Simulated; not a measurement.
# What a change does: single-point calculation on AlN

System: AlN (P2₁/c, 8 atoms in the cell).
Method of run A: DFT LDA, scalar-relativistic, plane waves, PAW, PAW set soft_1, no spin polarisation.

The structure derives from a Materials Project entry. Text and figures count atoms from 1; the logs count them from 0 in places.

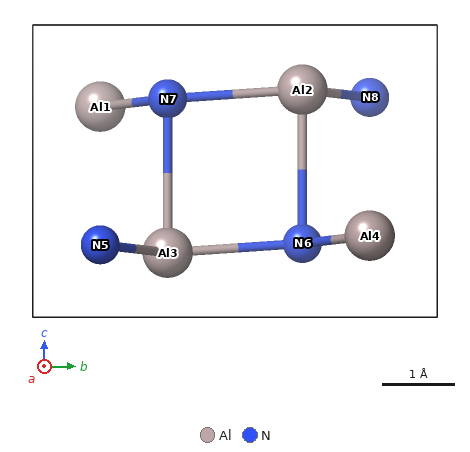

The structure as given in the input (ball-and-stick view of the cell of the calculation, set on other vectors, along the a axis; atoms are numbered from 1 in the order of the input). An atom can appear more than once, as a periodic image. Near neighbours in the periodic cell (some may lie outside the picture): Al has 5 N at 1.89 to 2.16 Å; N has 5 Al at 1.89 to 2.16 Å.

### The input, run A
```yaml
crystal:
  lattice:
    - [-3.2758593877, 0.0, 0.0]
    - [0.0, 0.0, -4.1006874301]
    - [0.0, -5.6739548979, 0.0]
  atoms:
    - { symbol: Al, position: [0.5342505543, 0.2791170693, 0.1666666667] }
    - { symbol: Al, position: [0.9657494457, 0.2208829307, 0.6666666667] }
    - { symbol: Al, position: [1.0342505543, 0.7791170693, 0.3333333333] }
    - { symbol: Al, position: [0.4657494457, 0.7208829307, 0.8333333333] }
    - { symbol: "N", position: [0.5333279876, 0.7522751008, 0.1666666667] }
    - { symbol: "N", position: [0.9666720124, 0.7477248992, 0.6666666667] }
    - { symbol: "N", position: [1.0333279876, 0.2522751008, 0.3333333333] }
    - { symbol: "N", position: [0.4666720124, 0.2477248992, 0.8333333333] }
basis:
  ecutwfc: 520.0
kpoints:
  mp_grid: { grid: [8, 6, 4] }
hamiltonian:
  xc: lda
  pseudopotentials: { kind: paw, paw: { folder: soft_1 } }
scf:
  occupations: { method: gaussian, width: 0.05 }
output:
  forces: true
  stress: true
  eigenvalues: true
```

Command:
```bash
dft run input.yaml --threads 2 --pin off --max-ram 4096MiB --backend cpu --events-out ev --progress --plain --runs-dir out
```

Hardware: 2 threads of Arm Neoverse N1, 98 GiB of memory available, shared host.

### Output, shortened to warnings, some set-up lines, iterations and results (run A)
```
Warning: [file] the record states the generating functional pbe (its physics header spells it `PBE`), which answers neither for hamiltonian.xc's functional nor for the lda family's — results may be inconsistent (PPs are generated against a specific XC)
Warning: [file] the record states the generating functional pbe (its physics header spells it `PBE`), which answers neither for hamiltonian.xc's functional nor for the lda family's — results may be inconsistent (PPs are generated against a specific XC)
Basis set: ecut = 520 eV, 2055 PW (Γ)
Symmetry: 4 space group operations
k-points: 78 of 192
Initial density: superposition of atomic densities (chi_scale 0.1, normalization cell, long waves kept (reshape's long-wave potential 0.00 eV rms))
[...]
SCF iter   1: F=—  HF=-3564.360306 eV  |F-HF|=—  |Δ(HF+E_count)|=         —  Δρ=1.38e-1  dr2=1.75e1  ethr=3.10e-3  ⟨swp⟩=7.1  Hψ=10026  notcnv=0  defer=2
SCF iter   2: F=—  HF=-3558.666843 eV  |F-HF|=—  |Δ(HF+E_count)|=    5.69e0  Δρ=3.46e-2  dr2=6.29e-1  ethr=3.10e-3  ⟨swp⟩=3.0  Hψ=4425  notcnv=0  defer=289
SCF iter   3: F=—  HF=-3558.418706 eV  |F-HF|=—  |Δ(HF+E_count)|=   2.48e-1  Δρ=1.31e-2  dr2=7.49e-2  ethr=1.97e-3  ⟨swp⟩=1.0  Hψ=2006  notcnv=0  defer=289
SCF iter   4: F=—  HF=-3558.387469 eV  |F-HF|=—  |Δ(HF+E_count)|=   3.12e-2  Δρ=5.40e-4  dr2=1.43e-4  ethr=2.34e-4  ⟨swp⟩=2.4  Hψ=2273  notcnv=0  defer=289
SCF iter   5: F=—  HF=-3558.387460 eV  |F-HF|=—  |Δ(HF+E_count)|=   9.11e-6  Δρ=6.31e-5  dr2=1.73e-6  ethr=4.48e-7  ⟨swp⟩=2.0  Hψ=2800  notcnv=0  defer=211
SCF iter   6: F=—  HF=-3558.387460 eV  |F-HF|=—  |Δ(HF+E_count)|=   4.37e-7  Δρ=1.29e-5  dr2=7.16e-8  ethr=3.13e-10  ⟨swp⟩=12.3  Hψ=10069  notcnv=0
SCF iter   7: F=-3558.387460 eV  HF=-3558.387460 eV  |F-HF|=1.16e-9  |Δ(HF+E_count)|=   2.32e-8  Δρ=1.78e-6  dr2=1.81e-9  ethr=2.24e-10  ⟨swp⟩=2.0  Hψ=5951  notcnv=0
SCF 1 converged in 7 iterations: F = -3558.387460 eV  dr2 = 1.81e-9
SCF converged after 7 iterations
Free energy (F): -3558.387460 eV
Harris-Foulkes:  -3558.387460 eV  (|F-HF|=1.16e-9)
Internal energy: -3558.387460 eV  (E = F + TS)
E sigma→0 (E₀):  -3558.387460 eV
Fermi energy:    10.914867 eV
--- Per-component energies (eV) ---
  E_band       = 85.226322
  E_kinetic    = 635.131695
  E_local      = -800.868381  (includes V_loc(G=0)·N_el)
  E_nonlocal   = 184.832388
  E_hartree    = 299.616901
  E_xc         = -395.320896
  E_vxc        = -431.152570  (∫ρ·V_xc dr)
  E_paw        = -2258.162112  (= ΣΔE_a)
  E_vpaw       = -101.951129  (= ΣTr[D̂ρ^β])
  E_aug_tail   = -0.000143  (compensation charges beyond the density's cutoff)
  E_ewald      = -1224.159955
  E_core_change = 0.543042  (= ΣΔE_core)
  E_smearing   = -0.000000  (= −TS)
  E_closure    = -0.000000  (closes the sum)
  Σ components = -3558.387460   (vs F -3558.387460, Δ=0.00e0)
--- Forces (eV/Å), atoms counted from 1 ---
  atom   1  Al     0.30800100    -0.06603006     0.97289511
  atom   2  Al    -0.30800100    -0.06603006    -0.97289511
  atom   3  Al     0.30800100     0.06603006     0.97289511
  atom   4  Al    -0.30800100     0.06603006    -0.97289511
  atom   5  N      0.17901951     0.17134921    -0.03698342
  atom   6  N     -0.17901951     0.17134921     0.03698342
  atom   7  N      0.17901951    -0.17134921    -0.03698342
  atom   8  N     -0.17901951    -0.17134921     0.03698342
  max |Σ_I F_I| component: 1.04e-16 eV/Å
--- Stress (GPa, compression-positive) ---
       -1.668043       0.000000      -0.804154
        0.000000      -0.530268       0.000000
       -0.804154       0.000000       4.602696
  P = ⅓ Tr σ = 0.8015 GPa (8.015 kbar)
```

For run B the input was changed thus:
```diff
-    - { symbol: Al, position: [0.5342505543, 0.2791170693, 0.1666666667] }
-    - { symbol: Al, position: [0.9657494457, 0.2208829307, 0.6666666667] }
-    - { symbol: Al, position: [1.0342505543, 0.7791170693, 0.3333333333] }
-    - { symbol: Al, position: [0.4657494457, 0.7208829307, 0.8333333333] }
-    - { symbol: "N", position: [0.5333279876, 0.7522751008, 0.1666666667] }
-    - { symbol: "N", position: [0.9666720124, 0.7477248992, 0.6666666667] }
-    - { symbol: "N", position: [1.0333279876, 0.2522751008, 0.3333333333] }
-    - { symbol: "N", position: [0.4666720124, 0.2477248992, 0.8333333333] }
+    - { symbol: Al, position: [0.5228337029, 0.2694113795, 0.1666666667] }
+    - { symbol: Al, position: [0.9771662971, 0.2305886205, 0.6666666667] }
+    - { symbol: Al, position: [1.0228337029, 0.7694113795, 0.3333333333] }
+    - { symbol: Al, position: [0.4771662971, 0.7305886205, 0.8333333333] }
+    - { symbol: "N", position: [0.5222186584, 0.7515167338, 0.1666666667] }
+    - { symbol: "N", position: [0.9777813416, 0.7484832662, 0.6666666667] }
+    - { symbol: "N", position: [1.0222186584, 0.2515167338, 0.3333333333] }
+    - { symbol: "N", position: [0.4777813416, 0.2484832662, 0.8333333333] }
```

Predict how the results change.

With the same functional and potentials, run B lies 23.3 meV per atom lower. The pressure goes from 0.80 to 0.33 GPa. The largest force goes from 1.023 to 0.656 eV/Å. The number of SCF iterations is the same.

### Output, shortened to warnings, some set-up lines, iterations and results (run B)
```
Warning: [file] the record states the generating functional pbe (its physics header spells it `PBE`), which answers neither for hamiltonian.xc's functional nor for the lda family's — results may be inconsistent (PPs are generated against a specific XC)
Warning: [file] the record states the generating functional pbe (its physics header spells it `PBE`), which answers neither for hamiltonian.xc's functional nor for the lda family's — results may be inconsistent (PPs are generated against a specific XC)
Basis set: ecut = 520 eV, 2055 PW (Γ)
Symmetry: 4 space group operations
k-points: 78 of 192
Initial density: superposition of atomic densities (chi_scale 0.1, normalization cell, long waves kept (reshape's long-wave potential 0.00 eV rms))
[...]
SCF iter   1: F=—  HF=-3564.526319 eV  |F-HF|=—  |Δ(HF+E_count)|=         —  Δρ=1.38e-1  dr2=1.74e1  ethr=3.10e-3  ⟨swp⟩=7.1  Hψ=9930  notcnv=0  defer=2
SCF iter   2: F=—  HF=-3558.848867 eV  |F-HF|=—  |Δ(HF+E_count)|=    5.68e0  Δρ=3.46e-2  dr2=6.21e-1  ethr=3.10e-3  ⟨swp⟩=3.1  Hψ=4435  notcnv=0  defer=287
SCF iter   3: F=—  HF=-3558.605202 eV  |F-HF|=—  |Δ(HF+E_count)|=   2.44e-1  Δρ=1.32e-2  dr2=7.53e-2  ethr=1.94e-3  ⟨swp⟩=1.0  Hψ=2043  notcnv=0  defer=287
SCF iter   4: F=—  HF=-3558.573774 eV  |F-HF|=—  |Δ(HF+E_count)|=   3.14e-2  Δρ=5.14e-4  dr2=1.24e-4  ethr=2.35e-4  ⟨swp⟩=2.4  Hψ=2241  notcnv=0  defer=287
SCF iter   5: F=—  HF=-3558.573774 eV  |F-HF|=—  |Δ(HF+E_count)|=   1.59e-7  Δρ=5.88e-5  dr2=1.49e-6  ethr=3.87e-7  ⟨swp⟩=2.0  Hψ=2806  notcnv=0  defer=209
SCF iter   6: F=—  HF=-3558.573774 eV  |F-HF|=—  |Δ(HF+E_count)|=   2.38e-7  Δρ=1.20e-5  dr2=6.71e-8  ethr=3.13e-10  ⟨swp⟩=12.0  Hψ=9951  notcnv=0
SCF iter   7: F=-3558.573774 eV  HF=-3558.573774 eV  |F-HF|=1.35e-9  |Δ(HF+E_count)|=   2.24e-8  Δρ=1.81e-6  dr2=2.03e-9  ethr=2.10e-10  ⟨swp⟩=2.0  Hψ=5970  notcnv=0
SCF 1 converged in 7 iterations: F = -3558.573774 eV  dr2 = 2.03e-9
SCF converged after 7 iterations
Free energy (F): -3558.573774 eV
Harris-Foulkes:  -3558.573774 eV  (|F-HF|=1.35e-9)
Internal energy: -3558.573774 eV  (E = F + TS)
E sigma→0 (E₀):  -3558.573774 eV
Fermi energy:    10.962020 eV
--- Per-component energies (eV) ---
  E_band       = 85.124195
  E_kinetic    = 635.130810
  E_local      = -801.301328  (includes V_loc(G=0)·N_el)
  E_nonlocal   = 184.687050
  E_hartree    = 299.850567
  E_xc         = -395.328251
  E_vxc        = -431.172813  (∫ρ·V_xc dr)
  E_paw        = -2258.127831  (= ΣΔE_a)
  E_vpaw       = -101.920867  (= ΣTr[D̂ρ^β])
  E_aug_tail   = -0.000152  (compensation charges beyond the density's cutoff)
  E_ewald      = -1224.027681
  E_core_change = 0.543042  (= ΣΔE_core)
  E_smearing   = -0.000000  (= −TS)
  E_closure    = -0.000000  (closes the sum)
  Σ components = -3558.573774   (vs F -3558.573774, Δ=0.00e0)
--- Forces (eV/Å), atoms counted from 1 ---
  atom   1  Al     0.21108015    -0.02746048     0.62094214
  atom   2  Al    -0.21108015    -0.02746048    -0.62094214
  atom   3  Al     0.21108015     0.02746048     0.62094214
  atom   4  Al    -0.21108015     0.02746048    -0.62094214
  atom   5  N      0.11384178     0.07914410     0.00277958
  atom   6  N     -0.11384178     0.07914410    -0.00277958
  atom   7  N      0.11384178    -0.07914410     0.00277958
  atom   8  N     -0.11384178    -0.07914410    -0.00277958
  max |Σ_I F_I| component: 1.11e-16 eV/Å
--- Stress (GPa, compression-positive) ---
       -0.758029       0.000000      -0.357640
        0.000000      -0.277448       0.000000
       -0.357640       0.000000       2.026332
  P = ⅓ Tr σ = 0.3303 GPa (3.303 kbar)
```

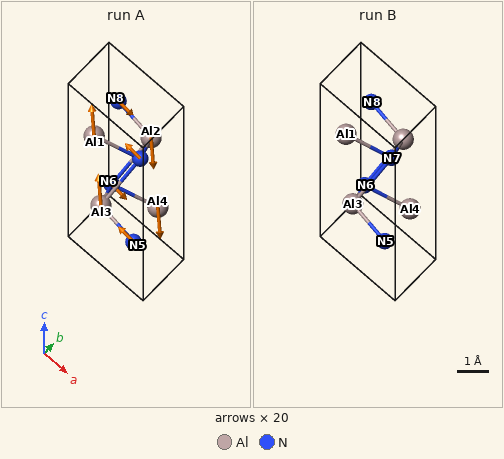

The two input geometries at one scale (ball-and-stick view of the cell of the calculation, set on other vectors, seen slightly off an axis). The orange arrows on the first give the shifts of the atoms relative to the cell, with their mean removed, magnified 20 times. The largest moves, 0.055 Å, are those of Al1, Al2, Al3 and Al4. Largest moves by element: Al 0.055 Å, N 0.037 Å. (The mean shift of all atoms is removed.) The cell stays as it was. Among the contacts that change: Al1–N5 2.160 → 2.124 Å, Al1–N8 1.909 → 1.899 Å.

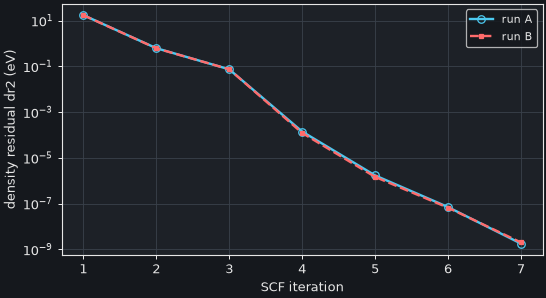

Convergence of the two runs: density residual dr2 against the SCF iteration. Run A takes 7 iterations in all, and run B takes 7.

### The two runs side by side

| quantity | run A | run B |
| --- | --- | --- |
| outcome | converged | converged |
| free energy per atom (eV) | −444.7984 | −444.8217 |
| gap on the mesh (eV) | 3.57 | 3.60 |
| pressure (GPa) | 0.80 | 0.33 |
| largest force (eV/Å) | 1.023 | 0.656 |
| SCF iterations | 7 | 7 |
| irreducible k-points | 78 | 78 |
| plane waves at Γ | 2055 | 2055 |
| wall time (shared host) | 12 s | 12 s |

For both runs: Warnings: the PAW datasets were made with another functional.
